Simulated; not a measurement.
# Magnetic state of VOF2 from several starts, part 2 of 2

Wanted: the moments of VOF2 and the energy of each order that was tried.

Plane-wave spin-polarised DFT; first run at PBE with U = 3.2 eV on V d; each input names its own settings.

So far, largest site moment (μB): step 2 (run 1 (ferro +)) 0.800; step 3 (run 2 (antiferro q=(1/2,1/2,0) +−)) 0.800.

**4. Order 3, typed as antiferro q=(0,0,1/2) +−**

Level of this step: PBE with U = 3.2 eV on V d; plane-wave spin-polarised DFT, collinear, default PAW files, self-consistent single point.

A self-consistent run from these starting moments shows which magnetic state they lead to.

To compare like with like, the orbital state of the lowest run so far is carried over.

This order needs a doubled cell of 8 atoms.

This run holds the same structure in another cell (a 10.782 → 5.391 Å, b 10.115 → 5.391 Å, c 3.085 → 6.170 Å, α 107.0 → 106.0°, γ 20.3 → 40.5°).

Input file input.yaml:

```yaml
crystal:
  lattice:
    - [5.057731179, -1.8659330577, 0.0]
    - [5.057731179, 1.8659330577, 0.0]
    - [-1.807442847, 0.0, 5.8996132446]
  atoms:
    - { symbol: V, position: [0.0311365, 0.9688635, 0.0], spin: 2.0 }
    - { symbol: V, position: [0.0311365, 0.9688635, 0.5], spin: -2.0 }
    - { symbol: O, position: [0.4817535, 0.5182465, 0.0] }
    - { symbol: O, position: [0.4817535, 0.5182465, 0.5] }
    - { symbol: F, position: [0.84828075, 0.89373875, 0.188092625] }
    - { symbol: F, position: [0.84828075, 0.89373875, 0.688092625] }
    - { symbol: F, position: [0.10626125, 0.15171925, 0.311907375] }
    - { symbol: F, position: [0.10626125, 0.15171925, 0.811907375] }
magnetization:
  spin_polarized: true
kpoints:
  mp_grid: { grid: [8, 8, 5] }
hamiltonian:
  xc: pbe
  hubbard:
    occupation_matrices:
      a0_more:
        matrix:
          - [0.5985, 0.2972, 0.0, -0.1933, 0.0]
          - [0.2972, 0.4478, 0.0, -0.211, 0.0]
          - [0.0, 0.0, 0.3029, 0.0, 0.0072]
          - [-0.1933, -0.211, 0.0, 0.4921, 0.0]
          - [0.0, 0.0, 0.0072, 0.0, 0.2816]
      a0_less:
        matrix:
          - [0.166, -0.0439, 0.0, 0.0944, 0.0]
          - [-0.0439, 0.1474, 0.0, 0.0399, 0.0]
          - [0.0, 0.0, 0.2085, 0.0, 0.0035]
          - [0.0944, 0.0399, 0.0, 0.232, 0.0]
          - [0.0, 0.0, 0.0035, 0.0, 0.1979]
    sites:
      - { site: 0, l: d, u_eff: 3.2, starting_ns: [{ spin: up, occupation_matrix: a0_more }, { spin: down, occupation_matrix: a0_less }] }
      - { site: 1, l: d, u_eff: 3.2, starting_ns: [{ spin: up, occupation_matrix: a0_less }, { spin: down, occupation_matrix: a0_more }] }
scf:
  occupations: { method: fermi_dirac, width: 0.1 }
  lower_state_search: "off"
checkpoint:
  write: ground.run
  compress: false
  write_wavefunctions: false
  write_every: 100000
```

Launch:

```sh
> dft run input.yaml --threads 2 --pin off --max-ram 5120MiB --backend cpu --events-out ev --progress --plain --runs-dir out
```

Numbers of over 12 decimals in the logs are rounded to 6 here.

Log:

```text
[...]
Crystal: 8 atoms, lattice volume = 111.354 Å³
Basis set: ecut = 420 eV, 2187 PW (Γ)
Bands: 43, of which v1, the nominal top of the filled ones, is band 33 counted from 1 (32 counted from 0)
Symmetry: 2 space group operations
[...]
k-points: 93 of 320 (time reversal used)
[...]
Starting moments: Σ|m| = 4 μB on 2 of 8 sites
[...]
Free energy (F): -10192.898816 eV
[...]
Internal energy: -10192.898804 eV  (E = F + TS)
E sigma→0 (E₀):  -10192.898810 eV
Entropy (-TS):   -0.000012 eV (-0.001 meV/atom)
Fermi energy:    3.545915 eV
[...]
--- Specified on-site occupations, and those of the state reported ---
  electrons in the specified blocks: 6.1494 specified, 6.1473 found
[...]
Occupation matrices written to <dir>
[key lines of the parts left out:]
SCF converged after 20 iterations
Magnetization: -0.0000 μB (33.0000 up, 33.0000 down)
```

Elapsed: 67 s, on 2 threads of Arm Neoverse V2, shared host; peak memory 0.96 GiB.

Site moment by atom:

| atom | site moment (μB) |
| --- | --- |
| V1 | 0.789 |
| V2 | -0.789 |
| O3 | -0.135 |
| O4 | 0.135 |
| F5 | 0.000 |
| F6 | 0.000 |
| F7 | 0.000 |
| F8 | 0.000 |

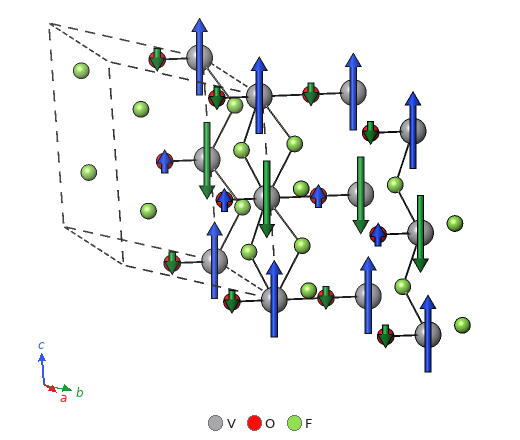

Site moment as arrows, the longest 0.789 μB. Up and down stand for the sign. Arrows give size and sign along the axis of quantisation, drawn up and down the page. Each arrow also spans its atom, so small moments look longer than they are. The two directions have two colours. Bonds to atoms that aren't drawn are left out. 2×2×1 cells are drawn. Some periodic images of atoms are drawn too.

The run ends antiferromagnetic, with moments up to 0.789 μB, 1.73 meV an atom above the first run in free energy.

**5. Start 4: antiferro q=(0,1/2,1/2) +−**

The shells start from the occupation matrices of the lowest run so far, in the hope that the orders share one orbital state.

The cell is doubled to 8 atoms to hold this order.

This run holds the same structure in another cell (b 5.391 → 10.782 Å, c 6.170 → 5.426 Å, α 106.0 → 33.1°, β 106.0 → 53.2°).

input.yaml, the sections that differ from step 4:

```yaml
crystal:
  lattice:
    - [5.057731179, -1.8659330577, 0.0]
    - [10.115462358, 3.7318661154, 0.0]
    - [4.1540097555, 1.8659330577, 2.9498066223]
  atoms:
    - { symbol: V, position: [0.0311365, 0.48443175, 0.0], spin: 2.0 }
    - { symbol: V, position: [0.0311365, 0.98443175, 0.0], spin: -2.0 }
    - { symbol: O, position: [0.4817535, 0.25912325, 0.0] }
    - { symbol: O, position: [0.4817535, 0.75912325, 0.0] }
    - { symbol: F, position: [0.84828075, 0.25877675, 0.37618525] }
    - { symbol: F, position: [0.84828075, 0.75877675, 0.37618525] }
    - { symbol: F, position: [0.10626125, 0.76395225, 0.62381475] }
    - { symbol: F, position: [0.10626125, 0.26395225, 0.62381475] }
kpoints:
  mp_grid: { grid: [8, 6, 9] }
# magnetization, hamiltonian, scf, checkpoint: as in step 4
```

Log:

```text
[...]
Crystal: 8 atoms, lattice volume = 111.354 Å³
Basis set: ecut = 420 eV, 2183 PW (Γ), FFT grids on a1−a3, −a1+a2−a3, a1
Bands: 43, of which v1, the nominal top of the filled ones, is band 33 counted from 1 (32 counted from 0)
Symmetry: 1 space group operations
[...]
k-points: 218 of 432 (time reversal used)
[...]
Free energy (F): -10192.898018 eV
[...]
Internal energy: -10192.898014 eV  (E = F + TS)
E sigma→0 (E₀):  -10192.898016 eV
Entropy (-TS):   -0.000004 eV (-0.001 meV/atom)
Fermi energy:    3.660132 eV
[...]
--- Specified on-site occupations, and those of the state reported ---
  electrons in the specified blocks: 6.1494 specified, 6.1463 found
[...]
Occupation matrices written to <dir>
[key lines of the parts left out:]
SCF converged after 21 iterations
Magnetization: 0.0000 μB (33.0000 up, 33.0000 down)
```

The job ended after 1.7 min (2 threads; peak memory 1.5 GiB).

The run ends antiferromagnetic, with moments up to 0.785 μB, 1.83 meV an atom above the first run in free energy.

**6. Order 5, typed as antiferro q=(1/2,1/2,1/2) +−**

To compare like with like, the orbital state of the lowest run so far is carried over.

The cell is doubled to 8 atoms to hold this order.

This run holds the same structure in another cell (a 5.391 → 10.782 Å, b 10.782 → 10.115 Å, α 33.1 → 40.0°, β 53.2 → 33.1°, γ 40.5 → 20.3°).

input.yaml, the sections that differ from step 5:

```yaml
crystal:
  lattice:
    - [10.115462358, -3.7318661154, 0.0]
    - [10.115462358, 0.0, 0.0]
    - [4.1540097555, -1.8659330577, 2.9498066223]
  atoms:
    - { symbol: V, position: [0.5311365, 0.9688635, 0.0], spin: 2.0 }
    - { symbol: V, position: [0.0311365, 0.9688635, 0.0], spin: -2.0 }
    - { symbol: O, position: [0.9817535, 0.5182465, 0.0] }
    - { symbol: O, position: [0.4817535, 0.5182465, 0.0] }
    - { symbol: F, position: [0.789178375, 0.89373875, 0.37618525] }
    - { symbol: F, position: [0.289178375, 0.89373875, 0.37618525] }
    - { symbol: F, position: [0.665363625, 0.15171925, 0.62381475] }
    - { symbol: F, position: [0.165363625, 0.15171925, 0.62381475] }
kpoints:
  mp_grid: { grid: [9, 9, 9] }
# magnetization, hamiltonian, scf, checkpoint: as in step 5
```

Log:

```text
[...]
Crystal: 8 atoms, lattice volume = 111.354 Å³
Basis set: ecut = 420 eV, 2181 PW (Γ), FFT grids on a1−a2, a1−2a3, a3
Bands: 43, of which v1, the nominal top of the filled ones, is band 33 counted from 1 (32 counted from 0)
Symmetry: 2 space group operations
[...]
k-points: 205 of 729 (time reversal used)
[...]
Free energy (F): -10192.898962 eV
[...]
Internal energy: -10192.898950 eV  (E = F + TS)
E sigma→0 (E₀):  -10192.898956 eV
Entropy (-TS):   -0.000012 eV (-0.001 meV/atom)
Fermi energy:    3.546966 eV
[...]
--- Specified on-site occupations, and those of the state reported ---
  electrons in the specified blocks: 6.1494 specified, 6.1473 found
[...]
Occupation matrices written to <dir>
[key lines of the parts left out:]
SCF converged after 20 iterations
Magnetization: -0.0000 μB (33.0000 up, 33.0000 down)
```

It took 2.9 min on 2 threads; peak memory 1.7 GiB; 5.8 min of CPU time.

The run ends antiferromagnetic, with moments up to 0.789 μB, 1.71 meV an atom above the first run in free energy.

**7. Order 6, typed as ferro +**

An open shell under U can end in several orbital states, so this order is run again from the occupation matrices of the lowest run so far.

Input file input.yaml:

```yaml
crystal:
  lattice:
    - [5.057731179, -1.8659330577, 0.0]
    - [5.057731179, 1.8659330577, 0.0]
    - [-0.9037214235, 0.0, 2.9498066223]
  atoms:
    - { symbol: V, position: [0.0311365, 0.9688635, 0.0], spin: 2.0 }
    - { symbol: O, position: [0.4817535, 0.5182465, 0.0] }
    - { symbol: F, position: [0.84828075, 0.89373875, 0.37618525] }
    - { symbol: F, position: [0.10626125, 0.15171925, 0.62381475] }
magnetization:
  spin_polarized: true
kpoints:
  mp_grid: { grid: [8, 8, 10] }
hamiltonian:
  xc: pbe
  hubbard:
    occupation_matrices:
      a0_more:
        matrix:
          - [0.5985, 0.2972, 0.0, -0.1933, 0.0]
          - [0.2972, 0.4478, 0.0, -0.211, 0.0]
          - [0.0, 0.0, 0.3029, 0.0, 0.0072]
          - [-0.1933, -0.211, 0.0, 0.4921, 0.0]
          - [0.0, 0.0, 0.0072, 0.0, 0.2816]
      a0_less:
        matrix:
          - [0.166, -0.0439, 0.0, 0.0944, 0.0]
          - [-0.0439, 0.1474, 0.0, 0.0399, 0.0]
          - [0.0, 0.0, 0.2085, 0.0, 0.0035]
          - [0.0944, 0.0399, 0.0, 0.232, 0.0]
          - [0.0, 0.0, 0.0035, 0.0, 0.1979]
    sites:
      - { site: 0, l: d, u_eff: 3.2, starting_ns: [{ spin: up, occupation_matrix: a0_more }, { spin: down, occupation_matrix: a0_less }] }
scf:
  occupations: { method: fermi_dirac, width: 0.1 }
  lower_state_search: "off"
checkpoint:
  write: ground.run
  compress: false
  write_wavefunctions: false
  write_every: 100000
```

Log:

```text
[...]
Crystal: 4 atoms, lattice volume = 55.677 Å³
Basis set: ecut = 420 eV, 1091 PW (Γ)
Bands: 22, of which v1, the nominal top of the filled ones, is band 17 counted from 1 (16 counted from 0)
Symmetry: 2 space group operations
[...]
k-points: 186 of 640 (time reversal used)
[...]
Starting moments: Σ|m| = 2 μB on 1 of 4 sites
[...]
Free energy (F): -5096.456329 eV
[...]
Internal energy: -5096.456321 eV  (E = F + TS)
E sigma→0 (E₀):  -5096.456325 eV
Entropy (-TS):   -0.000008 eV (-0.002 meV/atom)
Fermi energy:    3.557951 eV
[...]
--- Specified on-site occupations, and those of the state reported ---
  electrons in the specified blocks: 3.0747 specified, 3.0748 found
[...]
Occupation matrices written to <dir>
[key lines of the parts left out:]
SCF converged after 17 iterations
Magnetization: 1.0000 μB (17.0000 up, 16.0000 down)
```

Elapsed: 37 s, on 2 threads; peak memory 0.73 GiB.

The run ends ferromagnetic, with moments up to 0.800 μB.

It ends on the same state as the earlier run of this order.

**8. The states side by side**

Lowest of the starts tried; no proof of the ground state. Ranking, by row:

| typed order | final state | order kept | energy over the lowest (meV an atom) | energy (meV a magnetic atom) | largest moment (μB) | net moment (μB a cell) | atoms |
| --- | --- | --- | --- | --- | --- | --- | --- |
| antiferro q=(1/2,1/2,0) +- | antiferromagnetic | yes | 0 | 0 | 0.8 | 0 | 8 |
| ferro + | ferromagnetic | yes | 0.017 | 0.069 | 0.8 | 1 | 4 |
| antiferro q=(1/2,1/2,1/2) +- | antiferromagnetic | yes | 1.729 | 6.917 | 0.789 | 0 | 8 |
| antiferro q=(0,0,1/2) +- | antiferromagnetic | yes | 1.747 | 6.99 | 0.789 | 0 | 8 |
| antiferro q=(0,1/2,1/2) +- | antiferromagnetic | yes | 1.847 | 7.389 | 0.785 | 0 | 8 |

**9. Check by the couplings**

Couplings from a run on the lowest state (constrained moments), the nearest shells, then any above a tenth of the largest J:

| pair | distance (Å) | mean J (meV) | range within the shell (meV) |
| --- | --- | --- | --- |
| V–V | 3.09 | 2.04 | 0 |
| V–V | 3.73 | 0.336 | 0.021 |
| V–V | 4.84 | 0.0778 | 0 |
| V–V | 5.39 | -0.00287 | 0 |
| V–V | 5.43 | -0.00302 | 0 |
| V–V | 6.17 | -0.0244 | 0 |
| V–V | 6.91 | 8.0e-5 | 0 |
| V–V | 6.99 | 6.0e-5 | 0 |

With E = −Σ J e·e over ordered pairs, summed pair by pair out to 11.89 Å, the orders cost (meV a magnetic atom):

| typed order | self-consistent | from the couplings |
| --- | --- | --- |
| antiferro q=(1/2,1/2,0) +- | 0.0 | 0.0 |
| ferro + | 0.1 | 0.0 |
| antiferro q=(1/2,1/2,1/2) +- | 6.9 | 8.8 |
| antiferro q=(0,0,1/2) +- | 7.0 | 8.8 |
| antiferro q=(0,1/2,1/2) +- | 7.4 | 9.6 |

**10. Results**

* lowest state found: antiferromagnetic (typed antiferro q=(1/2,1/2,0) +−)
* largest site moment in that state: 0.800 μB
* net moment a cell in that state: 0 μB
* next state: ferromagnetic, 0.0689 meV a magnetic atom higher

What this shows: Of the runs that finished, the antiferromagnetic state from the start «antiferro q=(1/2,1/2,0) +−» lies lowest, with moments up to 0.800 μB, 0.069 meV a magnetic atom below the next, a ferromagnetic state. The two lowest states lie so close that the mesh, the functional or spin–orbit coupling could swap them. The moments on V change by no more than 2 % between the orders, so they keep their size. The couplings rank the orders otherwise than the self-consistent runs; why was not tested.

**Limits.** The k meshes of the cells are not all equivalent, which blurs small differences. Only 5 distinct collinear end states were compared; further patterns, canted and longer-period orders are not in the ranking. The cell is a computed entry of a database, at its computed volume; whether it is the phase that this substance takes at low temperature was not checked, so the results belong to this structure alone. The program's own search for lower states was off in the run that this rests on.

[Logs and program files are shortened in this print: banners, set-up blocks, solver, clock and traceback lines can be left out without a mark of their own.]

[Logs are printed without paths, hosts, clocks, repeated set-up lines and the standing remarks that a program may print on its own settings, such as how far it seeks lower states.]

[Hosts, paths, dates, database ids (printed as entryN), source tags and the programs' standing remarks are cut or masked in the printed files.]

[Where a cell is said to come from a database of computed structures, the database is the Materials Project.]
